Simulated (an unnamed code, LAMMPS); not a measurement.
# P in place of Si at several sites of amorphous SiO1.9 (78 atoms): runs compared

Aim: make P in place of Si at several sites of amorphous SiO1.9 (78 atoms), relax each, and compare their energies.

Computed with the unnamed code: Kohn-Sham DFT, PBE, PAW (set soft_2), plane waves.

In doubt: warnings of the run leave room for a lower electronic state (in some of the runs), so energies may not be the lowest and differences between runs may mislead.

### 1. The cell as built

The cell holds 78 atoms: 27 Si and 51 O. Its edges and angles: a = 10.502 Å, b = 10.502 Å, c = 10.502 Å, α = 90.0°, β = 90.0°, γ = 90.0°. 78 atoms (27 Si, 51 O) placed at random at 2.26 g/cm³, melted at 5000 K for 10 ps at fixed volume with the Tersoff Si-O potential (Munetoh et al., Comput. Mater. Sci. 39, 334 (2007)). Quenched from 5000 K to 500 K at 20 K/ps and fixed volume, annealed at 2000 K for 50 ps, held 5 ps.

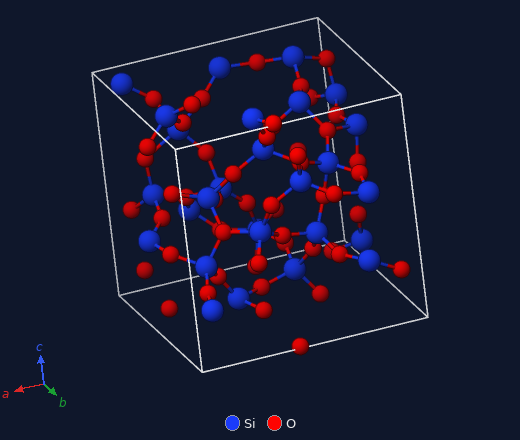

The cell as built. Bonds to atoms that aren't drawn are left out. Some periodic images of atoms are drawn too.

What the set-up can't give: The quench rate of 20 K/ps far exceeds what a furnace or splat quench reaches, so expect more defects and frozen-in strain than in a real sample. The starting topology of bonds comes from the classical model, and needn't be the one that DFT or experiment would give. Only the Γ point is sampled, in a cell whose shortest periodic width is 11 Å.

### 2. The reference run

The reference is a single point at the end of the relaxation.

Every defect cell starts from the geometry of this run and is relaxed in the fixed cell.

Its input, with most atom lines left out:

```yaml
crystal:
  lattice:
    - [10.5018, 0.0, 0.0]
    - [0.0, 10.5018, 0.0]
    - [0.0, 0.0, 10.5018]
  atoms:
    - { symbol: Si, position: [0.86618, 0.46058, 0.94375] }
    - { symbol: Si, position: [0.38299, 0.493, 0.15273] }
    - { symbol: Si, position: [0.00816, 0.43149, 0.40783] }
    - { symbol: Si, position: [0.09562, 0.3972, 0.12611] }
    - { symbol: Si, position: [0.46961, 0.93064, 0.65781] }
    - { symbol: Si, position: [0.02796, 0.16734, 0.69164] }
    - { symbol: Si, position: [0.254, 0.7201, 0.64976] }
    [... atom lines 8 to 78 left out ...]
kpoints:
  mp_grid: { grid: [1, 1, 1] }
hamiltonian:
  xc: pbe
scf:
  occupations: { method: gaussian, width: 0.05 }
output:
  forces: true
  stress: true
  populations: true
  dos:
    method: { smearing: { sigma: 0.08 } }
    de: 0.1
    projected: { site_lists: { O: [O], Si: [Si] } }
  eigenvalues: true
  write_density: true
  write_potential: true
  volumetric_format: npy
  elf: true
```

| Property | Result |
| --- | --- |
| free energy per atom | -591.9576 eV/atom |
| r.m.s. force component | 0.01281 eV/Å |
| pressure | -1.453 GPa |

2 levels are partly filled by over 2 % (at Γ alone), and the list of levels jumps by 1.5 eV between +0.05 and +1.52 eV: the Fermi level sits among few, sparse states, as at a band edge, among defect levels or in a metal whose levels bunch into shells on a coarse mesh.

### 3. The runs

Each row is one run, on 4 threads of Intel Xeon Platinum 8259CL at 2.50GHz (Skylake/Cascade Lake), shared host. The free energy is the program's total, comparable only between runs with the same functional, potentials and atoms.

| run | atoms | outcome | ionic steps, all passes | free energy (eV) | time | host memory (GiB) |
| --- | --- | --- | --- | --- | --- | --- |
| Single point at the start | 78 | converged | - | -46148.277 | 9.6 s | 1.5 |
| Relaxation | 78 | converged | 31 | -46172.695 | 4.6 min | 1.5 |
| Single point at the relaxed geometry | 78 | converged | - | -46172.695 | 14 s | 1.5 |
| P on a site of Si, site Si21 | 78 | converged | 16 | -46291.374 | 3 min | 1.6 |
| P on a site of Si, site Si22 | 78 | converged | 12 | -46289.379 | 3.2 min | 1.7 |
| P on a site of Si, site Si23 | 78 | converged | 23 | -46289.116 | 5.1 min | 1.6 |
| P on a site of Si, site Si13 | 78 | converged | 21 | -46289.807 | 4.8 min | 1.6 |
| P on a site of Si, site Si16 | 78 | converged | 13 | -46290.117 | 2.9 min | 1.6 |
| P on a site of Si, site Si17 | 78 | converged | 34 | -46292.240 | 7.8 min | 1.6 |

In some runs the program notes that the exchange-correlation potential is rough where the density is thin. Further notices: minimisation begun.

A closer look about site Si17, the cheapest one, after relaxation: 12 atoms, nearest first, numbered in the order of the input, with positions taken from that point.

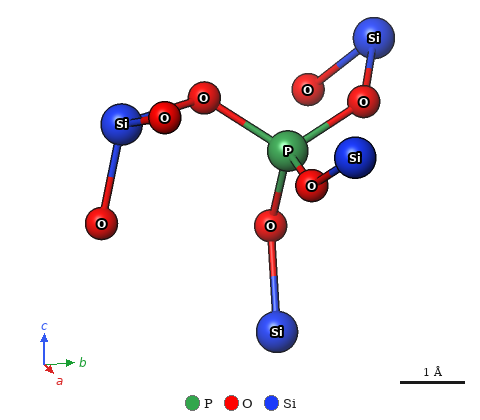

The atoms of the table, within 3.3 Å (arrows a, b, c point along x, y, z); some may hide others.

| atom | x | y | z | distance (Å) | bonds |
| --- | --- | --- | --- | --- | --- |
| P17 | 0.10 | 0.09 | 0.00 | 0.14 | 4 |
| O64 | -0.31 | -1.17 | 0.84 | 1.47 | 2 |
| O68 | -0.58 | -0.03 | -1.38 | 1.49 | 2 |
| O61 | -0.34 | 1.43 | 0.63 | 1.60 | 2 |
| O69 | 1.62 | 0.14 | -0.20 | 1.64 | 2 |
| Si7 | 0.48 | -2.70 | 0.68 | 2.82 | 4 |
| Si6 | -1.83 | 1.94 | 1.28 | 2.96 | 4 |
| Si13 | 0.01 | -0.06 | -2.96 | 2.97 | 4 |
| O65 | -2.81 | 1.09 | 0.26 | 3.03 | 2 |
| Si5 | 3.08 | 0.51 | 0.58 | 3.18 | 4 |
| O66 | 0.43 | -3.01 | -0.94 | 3.18 | 2 |
| O54 | 1.98 | -2.34 | 1.13 | 3.27 | 2 |

The column of bonds counts only the pairs O-Si within 2.16 Å, O-P within 1.98 Å, Si-Si within 2.51 Å; other neighbours, such as metal atoms beside each other in a compound, aren't counted, and periodic images can show an atom twice.

### 4. The sites compared

All these cells hold the same atoms, so their energies can be compared with no chemical potential.

| site | neighbours | mean distance (Å) | atoms within 6 Å | energy over the best site (eV) | before relaxation (eV) | gain on relaxing (eV) |
| --- | --- | --- | --- | --- | --- | --- |
| Si17 | O4 | 1.64 | 58 | 0.00 | 2.70 | 4.52 |
| Si21 | O2 | 1.73 | 60 | 0.87 | 0.00 | 0.95 |
| Si16 | O4 | 1.63 | 62 | 2.12 | 1.61 | 1.30 |
| Si13 | O4 | 1.63 | 53 | 2.43 | 2.63 | 2.02 |
| Si22 | O5 | 1.72 | 52 | 2.86 | 2.25 | 1.20 |
| Si23 | O4 | 1.65 | 57 | 3.12 | 2.66 | 1.35 |

Neighbours are those of the relaxed host within 2.08 Å (O-Si), 2.51 Å (Si-Si); other pairs aren't counted.

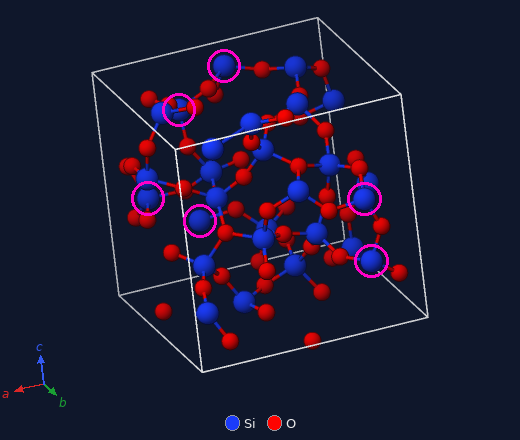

The relaxed cell with the tried sites ringed. Bonds to atoms that aren't drawn are left out. Some periodic images of atoms are drawn too.

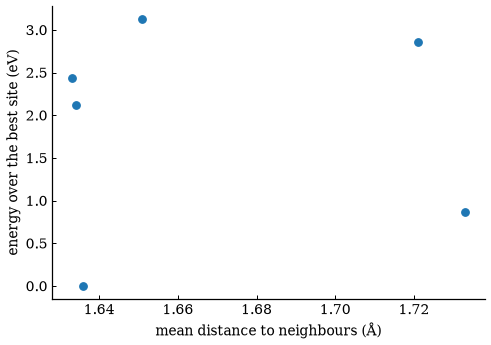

Site energy against the site's surroundings.

### 5. What came out

The cheapest site is Si17 (4 neighbours, O4); the dearest, Si23 (4 neighbours, O4), costs 3.1 eV more. By coordination the energies over the best site are 0.87 eV with 2 neighbours, 0.00 to 3.12 eV with 4 neighbours and 2.86 eV with 5 neighbours. Relaxation changes the order: the best site before relaxing was Si21.

Caveats: Defects are neutral and interact with their images. In a disordered cell the relaxation can also rearrange atoms far from the site. Only 6 of the 27 Si sites were tried; unless symmetry makes the others alike to these, a cheaper one may exist. The change leaves an odd electron count, and these runs have no spin polarisation. The stress is far from hydrostatic: its diagonal is 1.3, -4.4, -1.3 GPa, compression counted positive.

The DFT runs together took 32 min of wall time.

[Logs are printed without paths, hosts, clocks, repeated set-up lines and the standing remarks that a program may print on its own settings, such as how far it seeks lower states.]

[Hosts, paths, dates, database ids (printed as entryN), source tags and the programs' standing remarks are cut or masked in the printed files.]
